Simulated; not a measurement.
## Sharvin conductance of Al (Fm-3m)

Is Al (Fm-3m) a good ballistic conductor?

Method: plane-wave DFT, PBE, PAW files; ballistic transport by layer matching (Landauer), zero bias.

**1. The structure**

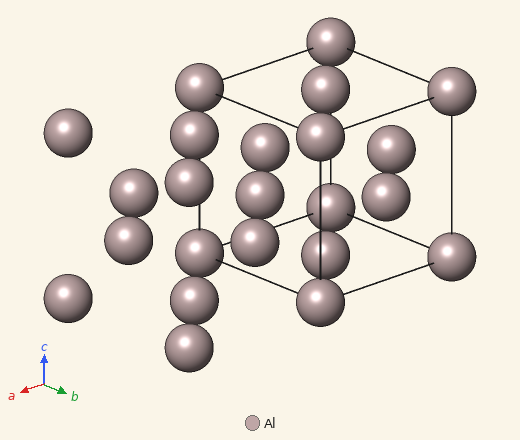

The cell as given, from a free direction (aluminium light grey). 2×1×1 cells are drawn. This picture shows the conventional cell, with its axes. Some periodic images of atoms are drawn too.

**2. The bulk crystal**

A single point of the primitive cell comes first: the pressure and the density of states show where the cell and the Fermi level stand, and the states by energy give velocity sums over the whole Fermi surface.

input.yaml

```yaml
crystal:
  lattice:
    - [0.0, 2.023985, 2.023985]
    - [2.023985, 0.0, 2.023985]
    - [2.023985, 2.023985, 0.0]
  atoms:
    - { symbol: Al, position: [0.0, 0.0, 0.0] }
hamiltonian:
  xc: pbe
scf:
  occupations: { method: methfessel_paxton, width: 0.1 }
kpoints:
  mp_grid: { grid: [17, 17, 17] }
output:
  states_by_energy: { minimum_broadening: 0.025 }
  dos: { projected: false, e_range: [-8, 6], de: 0.05 }
  forces: true
  stress: true
  write_potential: true
  write_density: true
  volumetric_format: npy
  elf: true
```

Started as:

```console
$ dft run input.yaml --threads 4 --pin off --max-ram 14336MiB --backend cpu --events-out ev --progress --plain --runs-dir out
```

Numbers of over 12 decimals in the logs are rounded to 6 here.

The program printed:

```text
Engine: dft, aarch64-unknown-linux-gnu
Pseudopotentials: kind: paw
Pseudopotential: Al, paw, valence charge 3, recommended cutoff 420 eV (normal), Al.paw
Functional definition: PBE
  parameter kappa = 0.804
  parameter beta = 0.066725
  exchange = pbe_x(kappa = kappa, mu = beta*pi^2/3)
  correlation = pbe_c(beta = beta)
Crystal: 1 atoms, lattice volume = 16.583 Å³
Basis set: ecut = 420 eV, 331 PW (Γ), exchange–correlation on 40×40×40 points (8 copies of the dense FFT grid, shifted against one another)
Bands: 6, of which v1, the nominal top of the filled ones, is band 2 counted from 1 (1 counted from 0)
Symmetry: 48 space group operations
Space group: Fm-3m (ITA 225), of the structure as read, at distance tolerance 2.6e-5 Å
k-points: 165 of 4913
Non-local potential: Al, projectors of the file, l = 0: 2, l = 1: 2, l = 2: 1
PAW form: soft (Blöchl's): semilocal exchange-correlation on the pseudo side does not see the compensation charge
PAW one-centre angular grid: Al, 110 points (default); XC on 64 Gauss nodes
Initial density: superposition of atomic densities (neutral atoms: chi_scale 0, normalization atom), corrected by the library's trained network
Initial wavefunctions: pseudopotential atomic-orbital guess
Functional: x = pbe(κ = 0.804, μ = 0.219515), c = pbe(β = 0.066725)
SCF iter   1: F=—  HF=-537.504261 eV  |F-HF|=—  |Δ(HF+E_count)|=         —  Δρ=4.85e-4  dr2=1.39e-5  ethr=1.77e-3  ⟨swp⟩=4.7  Hψ=8384  notcnv=0
preconditioner: auto → none  [metal: Δε(μ)=0.043 eV  Ē_g=13.158 eV  σ=0.100 eV  W_gap=0.34  n_scr=0 (ndim 8)  ℏωp=15.8 eV  f_vac=0.000  D(μ)=0.63/eV (n_scr^D=0)]
SCF iter   2: F=—  HF=-537.504306 eV  |F-HF|=—  |Δ(HF+E_count)|=   4.46e-5  S|Δr|=    0.00e0  Δρ=2.39e-4  dr2=2.86e-6  ethr=4.65e-7  ⟨swp⟩=2.0  Hψ=2518  notcnv=0
SCF iter   3: F=-537.504316 eV  HF=-537.504316 eV  |F-HF|=7.21e-9  |Δ(HF+E_count)|=   1.08e-5  S|Δr|=    0.00e0  Δρ=1.73e-5  dr2=4.04e-8  ethr=3.33e-9  ⟨swp⟩=6.0  Hψ=4942  notcnv=0
SCF 1 converged in 3 iterations: F = -537.504316 eV  dr2 = 4.04e-8
  greatest PAW one-centre occupation: 0.446 electrons in one spin orbital (limit 2), on the Al atom at site 0 (counted from 0), in its partial waves of l = 0
NSCF: frozen V_eff on 8 k-points
SCF converged after 3 iterations
Stability not checked: this state was not tested for a lower state beside it, because cold or Methfessel-Paxton smearing, or corrected tetrahedra, fill the levels in a way that the test cannot read (fill_not_monotonic; see scf.lower_state_search)
Free energy (F): -537.504316 eV
Harris-Foulkes:  -537.504316 eV  (|F-HF|=7.21e-9)
Internal energy: -537.503725 eV  (E = F + TS)
E sigma→0 (E₀):  -537.504169 eV
Entropy (-TS):   -0.000591 eV (-0.591 meV/atom)
Fermi energy:    7.895261 eV
--- Per-component energies (eV) ---
  E_band       = 10.453199
  E_kinetic    = 22.689967
  E_local      = 9.819023  (includes V_loc(G=0)·N_el)
  E_nonlocal   = 10.301398
  E_hartree    = 0.103949
  E_xc         = -39.697800
  E_vxc        = -28.913150  (∫ρ·V_xc dr)
  E_paw        = -467.327486  (= ΣΔE_a)
  E_vpaw       = -3.651850  (= ΣTr[D̂ρ^β])
  E_aug_tail   = -0.000002  (compensation charges beyond the density's cutoff)
  E_ewald      = -73.392774
  E_smearing   = -0.000591  (= −TS)
  E_closure    = 0.000000  (closes the sum)
  Σ components = -537.504316   (vs F -537.504316, Δ=0.00e0)
--- Forces (eV/Å), atoms counted from 1 ---
  atom   1  Al     0.00000000     0.00000000     0.00000000
  max |Σ_I F_I| component: 7.70e-33 eV/Å
--- Stress (GPa, compression-positive) ---
       -0.446759      -0.000000       0.000000
        0.000000      -0.446759       0.000000
        0.000000      -0.000000      -0.446759
  P = ⅓ Tr σ = -0.4468 GPa (-4.468 kbar)
--- Band table (eV; the first three rows and the last of 165) ---
  k-point 0: bands = ["-3.2002", "20.3873", "20.3873", "20.3873", "21.9430", "21.9430"]
  k-point 1: bands = ["-3.1065", "18.7885", "20.0649", "20.0649", "22.4089", "22.4089"]
  k-point 2: bands = ["-2.8257", "16.4540", "19.5424", "19.5424", "22.5620", "23.3196"]
  k-point 164: bands = ["6.3159", "7.3332", "8.4123", "9.2247", "22.9176", "23.6608"]
```

Wall time 18 s (4 threads of Arm Neoverse V1, shared host); peak memory 0.63 GiB.

In the SCF lines HF is the Harris–Foulkes energy and dr2 the Hartree energy of the density residual, in eV; the loop may stop once dr2 is under the threshold and the program's other checks hold. Hψ counts applications of the Hamiltonian.

This step gave:

| Item | Value |
| --- | --- |
| free energy | -537.5043 eV |
| energy at zero smearing | -537.5042 eV |
| Fermi energy | 7.895 eV |
| pressure | -0.4468 GPa |

The density of states has structure finer than the step of the table below, so its rows give means over 0.5 eV, whole bins alone (the curve runs from -8 to 6 eV). Peaks (eV: height): -4.80: 0.347, -3.55: 0.396, -3.00: 0.415, -0.75: 0.457, 5.60: 0.623.

Cut short of the highest computed levels, where the bands run out. Density of states against energy, zero at the Fermi level; means over each step:

```
energy (eV)  density of states (states/eV a cell)
       -7.5                                 0.225
       -7.0                                 0.242
       -6.5                                 0.258
       -6.0                                 0.274
       -5.5                                 0.289
       -5.0                                 0.324
       -4.5                                 0.322
       -4.0                                 0.305
       -3.5                                 0.354
       -3.0                                 0.388
       -2.5                                 0.377
       -2.0                                 0.340
       -1.5                                 0.343
       -1.0                                 0.412
       -0.5                                 0.403
        0.0                                 0.367
        0.5                                 0.430
        1.0                                 0.439
        1.5                                 0.422
        2.0                                 0.445
        2.5                                 0.462
        3.0                                 0.472
        3.5                                 0.478
        4.0                                 0.498
        4.5                                 0.509
        5.0                                 0.549
        5.5                                 0.593
```

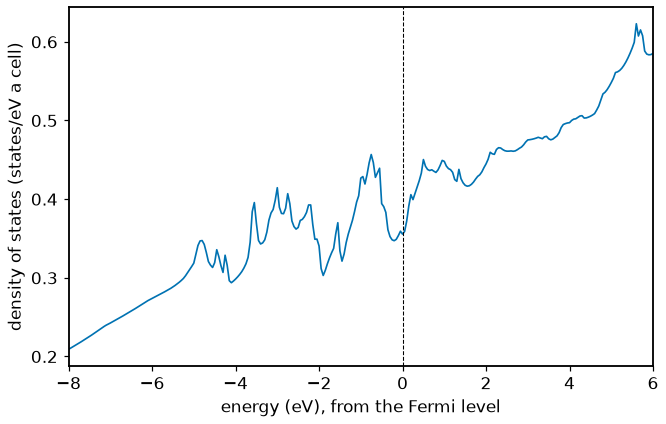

Density of states against energy.

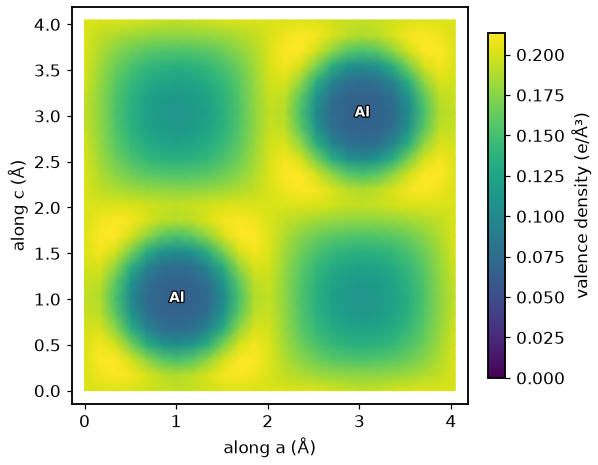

Valence density in the ac plane of the conventional cell at fractional y = 0.000, with atoms of Al within 0.2 Å of it. It is the smooth field of the valence electrons, not physical close to the nuclei. The map starts off the cell's origin, so that atoms lie inside it.

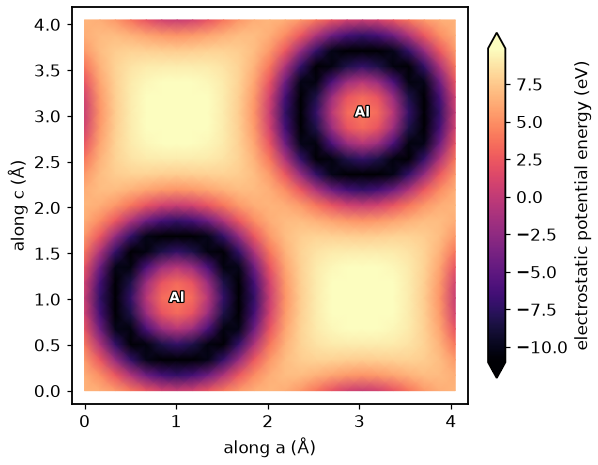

Electrostatic potential energy in the ac plane of the conventional cell at fractional y = 0.000, with atoms of Al within 0.2 Å of it. With pseudopotentials it is smooth inside the atoms' cores, unlike the true potential. The map starts off the cell's origin, so that atoms lie inside it.

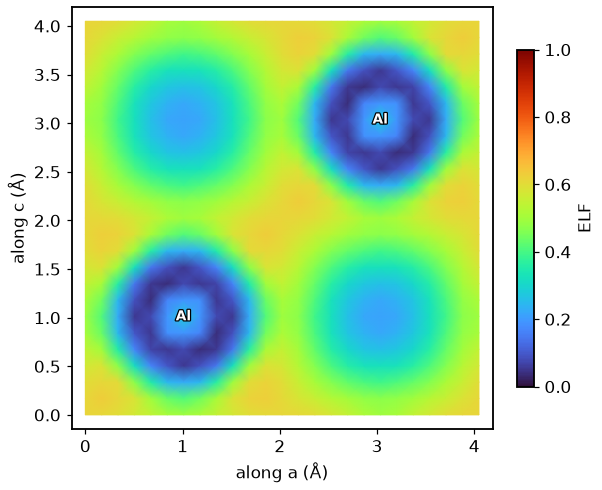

ELF in the ac plane of the conventional cell at fractional y = 0.000, with atoms of Al within 0.2 Å of it. It is the smooth field of the valence electrons, not physical close to the nuclei. The map starts off the cell's origin, so that atoms lie inside it.

The pressure of -0.45 GPa shows that this functional would shrink the cell, by an amount that the stiffness sets; the lattice is kept as given.

**3. Current along the normal of (100)**

System of this step: Al. Symmetry: Fm-3m, No. 225, cubic system. The conventional cell has a = 4.048 Å, b = 4.048 Å, c = 4.048 Å, α = 90.00°, β = 90.00°, γ = 90.00°. Al has 12 Al at 2.86 Å nearest. built on the (1 0 0) plane.

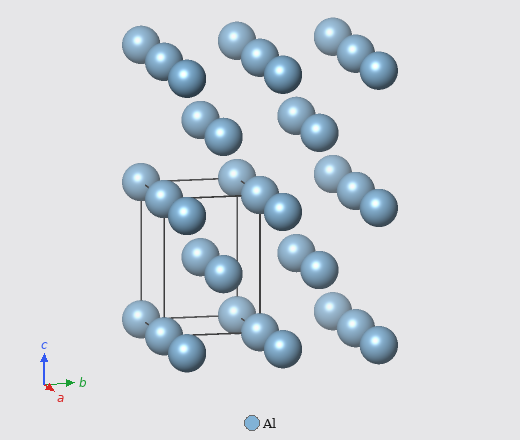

The cell of this step (aluminium light blue). 2×2×2 cells are drawn. Some periodic images of atoms are drawn too.

input.yaml

```yaml
crystal:
  lattice:
    - [2.862347037, 0.0, 0.0]
    - [0.0, 2.862347037, 0.0]
    - [0.0, 0.0, 4.04797]
  atoms:
    - { symbol: Al, position: [0.0, 0.0, 0.0] }
    - { symbol: Al, position: [0.5, 0.5, 0.5] }
hamiltonian:
  xc: pbe
scf:
  occupations: { method: methfessel_paxton, width: 0.1 }
kpoints:
  mp_grid: { grid: [14, 14, 10] }
output:
  transmission:
    leads: [[0, 0]]
    kmesh: [28, 28]
    e_range: [-0.27, 0.27]
    de: 0.036
```

The program printed:

```text
[...]
Crystal: 2 atoms, lattice volume = 33.165 Å³
Basis set: ecut = 420 eV, 657 PW (Γ)
Bands: 7, of which v1, the nominal top of the filled ones, is band 3 counted from 1 (2 counted from 0)
Symmetry: 32 space group operations
[...]
k-points: 216 of 1960
[...]
SCF iter   1: F=—  HF=-1074.999318 eV  |F-HF|=—  |Δ(HF+E_count)|=         —  Δρ=5.17e-4  dr2=3.74e-5  ethr=1.77e-3  ⟨swp⟩=5.1  Hψ=12073  notcnv=0
[...]
SCF iter   3: F=-1074.999448 eV  HF=-1074.999448 eV  |F-HF|=2.64e-9  |Δ(HF+E_count)|=   2.24e-5  S|Δr|=    0.00e0  Δρ=1.79e-5  dr2=7.50e-8  ethr=1.67e-9  ⟨swp⟩=2.6  Hψ=6079  notcnv=0
SCF 1 converged in 3 iterations: F = -1074.999448 eV  dr2 = 7.50e-8
[...]
transmission: 60 of 600 steps passed
transmission: 120 of 600 steps passed
[...]
transmission: 600 of 600 steps passed
SCF converged after 3 iterations
[...]
Free energy (F): -1074.999448 eV
[...]
Internal energy: -1074.999084 eV  (E = F + TS)
E sigma→0 (E₀):  -1074.999357 eV
Entropy (-TS):   -0.000364 eV (-0.182 meV/atom)
Fermi energy:    7.890758 eV
[...]
--- Band table (eV; the first three rows and the last of 216) ---
[...]
--- Transmission ---
  basis      : 69 plane waves across, 5 finite elements along
  points     : 120, standing for a mesh of 28 x 28
  filling    : by the input's occupations and mesh, since the crystals that have channels conduct as metals do. If one of these is a semiconductor, that mesh has misplaced its level
  energies   : 16 from -0.270000 to 0.270000 eV about the Fermi level, 0.036000 eV apart; the leads are filled to 0.000000 eV, and channels, transmission and decay are at 0.018000 eV
  crystal 0  : Al2, at the sites [0, 0], period 4.0480 Å: whole cells are its period
    offset         : up to 0.0000 Å between an atom of the period and one for which it stands
    filled         : 3.6 meV under the level at which it is neutral
    channels       : 1.613520e0 a spin
    conductance    : 1.5335e15 S/m² at 300 K; may be off by some 0.0 % by where its bands' edges are placed, 4.9 % from the k-mesh, 0.0 % from the distance to neutral
    slowest decay  : 0.0143 /Å at (0.5000, 0.4286)
```

Run time: 20 s. Hardware: 4 threads; peak memory 0.32 GiB.

This step gave:

```
free energy                                : -1074.9994 eV
energy at zero smearing                    : -1074.9994 eV
Fermi energy                               : 7.891 eV
cell area                                  : 8.193 Å²
ballistic conductance of the lead          : 1.53e15 S/m²
estimated errors of the lead's conductance : 0, 4.9, 0 % (band edges, k-mesh, distance from neutral)
lead conductance per cell                  : 1.622 G₀
```

Per spin. The open channels, zone mean, lead by energy, zero at the Fermi level:

```
energy (eV)  open channels, zone mean, lead
     -0.270                            1.56
     -0.234                            1.56
     -0.198                            1.57
     -0.162                            1.56
     -0.126                            1.57
     -0.090                            1.60
     -0.054                            1.62
     -0.018                            1.62
      0.018                            1.61
      0.054                            1.61
      0.090                            1.68
      0.126                            1.71
      0.162                            1.68
      0.198                            1.72
      0.234                            1.71
      0.270                            1.69
```

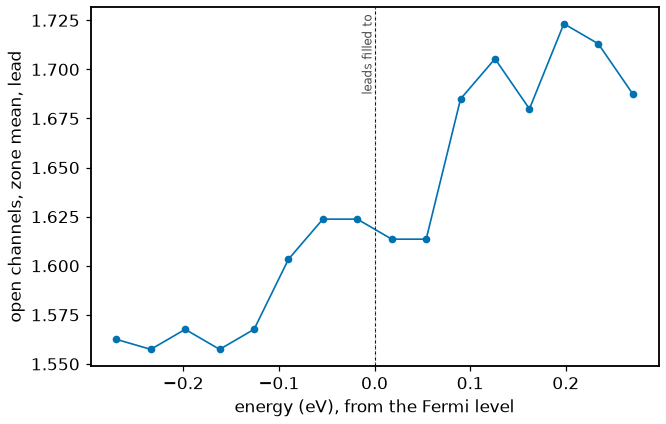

Open channels, zone mean, lead, plotted against energy.

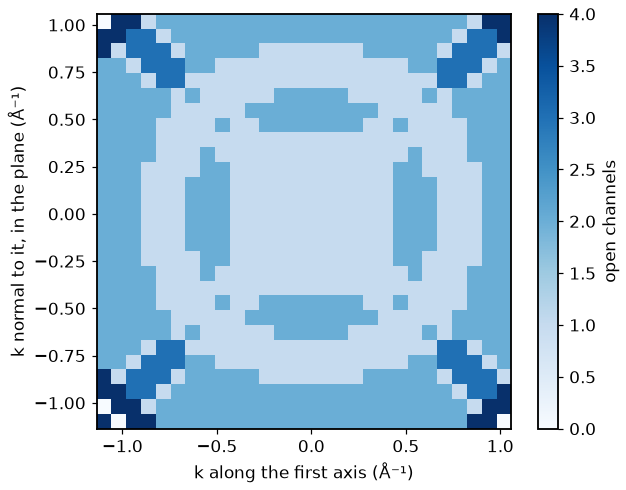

Open channels over k1 and k2. At -0.0180 eV from the Fermi level (the log's summary may quote the solved energy on the other side of it).

K parallel (0, 0); listed up to 1.5 Å⁻¹. Table of Im kz of the slowest decaying states by energy, zero at the Fermi level:

```
energy (eV)  decay 1 (Å⁻¹)  decay 2 (Å⁻¹)  decay 3 (Å⁻¹)
     -0.270           1.21           1.37              -
     -0.234           1.21           1.36              -
     -0.198           1.21           1.36              -
     -0.162           1.20           1.35              -
     -0.126           1.20           1.35              -
     -0.090           1.19           1.34           1.50
     -0.054           1.19           1.34           1.50
     -0.018           1.19           1.34           1.49
      0.018           1.18           1.33           1.49
      0.054           1.18           1.33           1.49
      0.090           1.17           1.32           1.49
      0.126           1.17           1.32           1.48
      0.162           1.17           1.31           1.48
      0.198           1.16           1.31           1.48
      0.234           1.16           1.31           1.47
      0.270           1.15           1.30           1.47
```

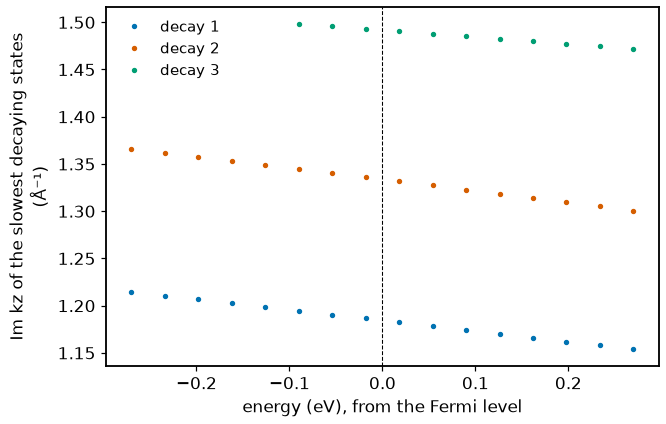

Im kz of the slowest decaying states against energy.

The program's largest error estimate for it is 4.9 %, from the k-mesh.

By hand: G/A = G0 N/A = 7.748×10⁻⁵ S × 1.622 / 8.193×10⁻²⁰ m² = 1.53×10¹⁵ S/m², with N the thermal mean of the channels per spin.

**4. Current along the normal of (110)**

The cell is set up so that its first two vectors span the (110) plane. A perfect crystal passes every channel, so the count of right-moving states at the Fermi level is the result.

This run holds the same structure in another cell (b 2.862 → 4.048 Å, c 4.048 → 2.862 Å).

input.yaml

```yaml
crystal:
  lattice:
    - [2.862347037, 0.0, 0.0]
    - [0.0, 4.04797, 0.0]
    - [0.0, 0.0, 2.862347037]
  atoms:
    - { symbol: Al, position: [0.0, 0.0, 0.0] }
    - { symbol: Al, position: [0.5, 0.5, 0.5] }
hamiltonian:
  xc: pbe
scf:
  occupations: { method: methfessel_paxton, width: 0.1 }
kpoints:
  mp_grid: { grid: [14, 10, 14] }
output:
  transmission:
    leads: [[0, 0]]
    kmesh: [28, 20]
    e_range: [-0.27, 0.27]
    de: 0.036
```

The program printed:

```text
[...]
Crystal: 2 atoms, lattice volume = 33.165 Å³
Basis set: ecut = 420 eV, 657 PW (Γ)
Bands: 7, of which v1, the nominal top of the filled ones, is band 3 counted from 1 (2 counted from 0)
Symmetry: 32 space group operations
[...]
k-points: 216 of 1960
[...]
SCF iter   1: F=—  HF=-1074.999323 eV  |F-HF|=—  |Δ(HF+E_count)|=         —  Δρ=5.17e-4  dr2=3.73e-5  ethr=1.77e-3  ⟨swp⟩=5.1  Hψ=12068  notcnv=0
[...]
SCF iter   3: F=-1074.999448 eV  HF=-1074.999448 eV  |F-HF|=2.81e-9  |Δ(HF+E_count)|=   2.24e-5  S|Δr|=    0.00e0  Δρ=1.77e-5  dr2=7.38e-8  ethr=1.67e-9  ⟨swp⟩=2.5  Hψ=6027  notcnv=0
SCF 1 converged in 3 iterations: F = -1074.999448 eV  dr2 = 7.38e-8
[...]
transmission: 68 of 660 steps passed
transmission: 132 of 660 steps passed
[...]
transmission: 660 of 660 steps passed
SCF converged after 3 iterations
[...]
Free energy (F): -1074.999448 eV
[...]
Internal energy: -1074.999084 eV  (E = F + TS)
E sigma→0 (E₀):  -1074.999357 eV
Entropy (-TS):   -0.000364 eV (-0.182 meV/atom)
Fermi energy:    7.890758 eV
[...]
--- Band table (eV; the first three rows and the last of 216) ---
[...]
--- Transmission ---
  basis      : 101 plane waves across, 4 finite elements along
  points     : 165, standing for a mesh of 28 x 20
[...]
crystal 0  : Al2, at the sites [0, 0], period 2.8623 Å: whole cells are its period
[...]
filled         : 6.9 meV under the level at which it is neutral
    channels       : 2.162500e0 a spin
[...]
slowest decay  : 0.0087 /Å at (0.5000, 0.4500)
```

Wall time 52 s (4 threads); peak memory 0.35 GiB; 3.1 min of CPU time.

This step gave:

```yaml
cell_area: 11.59 Å²
ballistic_conductance_of_the_lead: 1.47e15 S/m²
estimated_errors_of_the_lead_s_conductance: 0, 5.9, 0.2 % (band edges, k-mesh, distance from neutral)
lead_conductance_per_cell: 2.193 G₀
```

Per spin. The open channels, zone mean, lead by energy, zero at the Fermi level:

```
energy (eV)  open channels, zone mean, lead
     -0.270                            2.05
     -0.234                            2.10
     -0.198                            2.10
     -0.162                            2.09
     -0.126                            2.10
     -0.090                            2.13
     -0.054                            2.17
     -0.018                            2.18
      0.018                            2.16
      0.054                            2.23
      0.090                            2.23
      0.126                            2.22
      0.162                            2.24
      0.198                            2.26
      0.234                            2.29
      0.270                            2.28
```

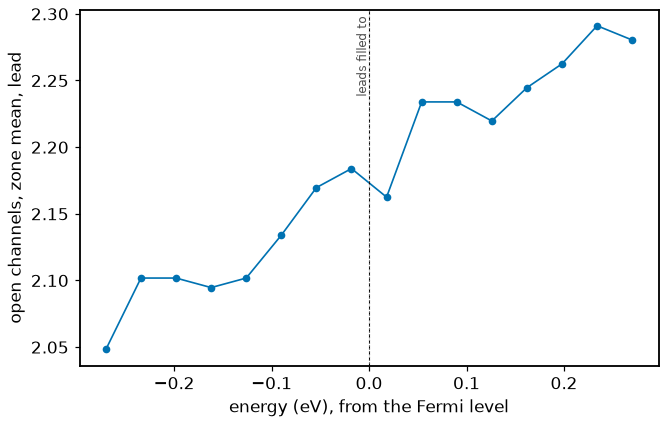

Open channels, zone mean, lead against energy.

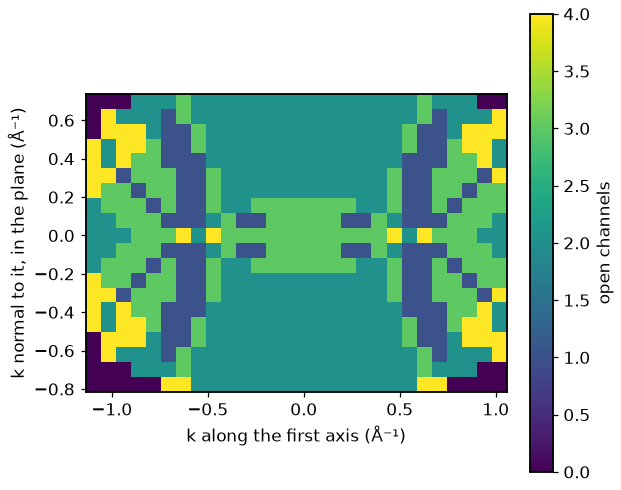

Open channels over k1 and k2. At -0.0180 eV from the Fermi level (the log's summary may quote the solved energy on the other side of it).

K parallel (0, 0); listed up to 1.5 Å⁻¹. Table of Im kz of the slowest decaying states by energy, zero at the Fermi level:

```
energy (eV)  decay 1 (Å⁻¹)  decay 2 (Å⁻¹)
     -0.270           1.36           1.37
     -0.234           1.36           1.37
     -0.198           1.35           1.37
     -0.162           1.35           1.36
     -0.126           1.34           1.36
     -0.090           1.34           1.36
     -0.054           1.33           1.35
     -0.018           1.33           1.35
      0.018           1.33           1.35
      0.054           1.32           1.34
      0.090           1.32           1.34
      0.126           1.31           1.34
      0.162           1.31           1.33
      0.198           1.30           1.33
      0.234           1.30           1.33
      0.270           1.29           1.33
```

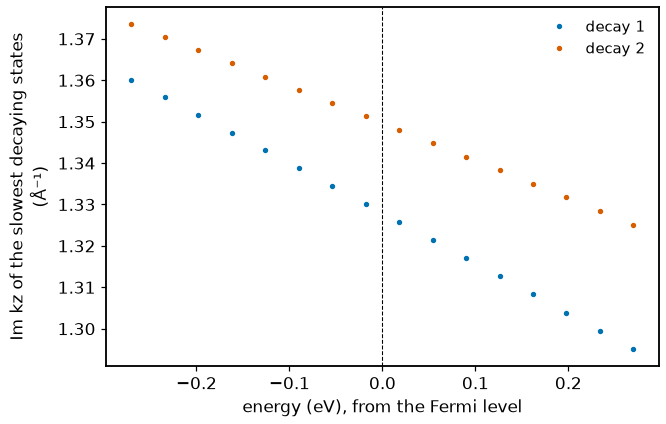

Im kz of the slowest decaying states against energy.

The ballistic conductance of the lead is 1.5e15 S/m², 4.4 % under the 1.5e15 S/m² of the last finished run, within the error estimates, leads' steps apart, of 4.9 and 5.9 %.

(Continued in part 2 of 3.)

[Logs are printed without paths, hosts, clocks, repeated set-up lines and the standing remarks that a program may print on its own settings, such as how far it seeks lower states.]

[Hosts, paths, dates, database ids (printed as entryN), source tags and the programs' standing remarks are cut or masked in the printed files.]
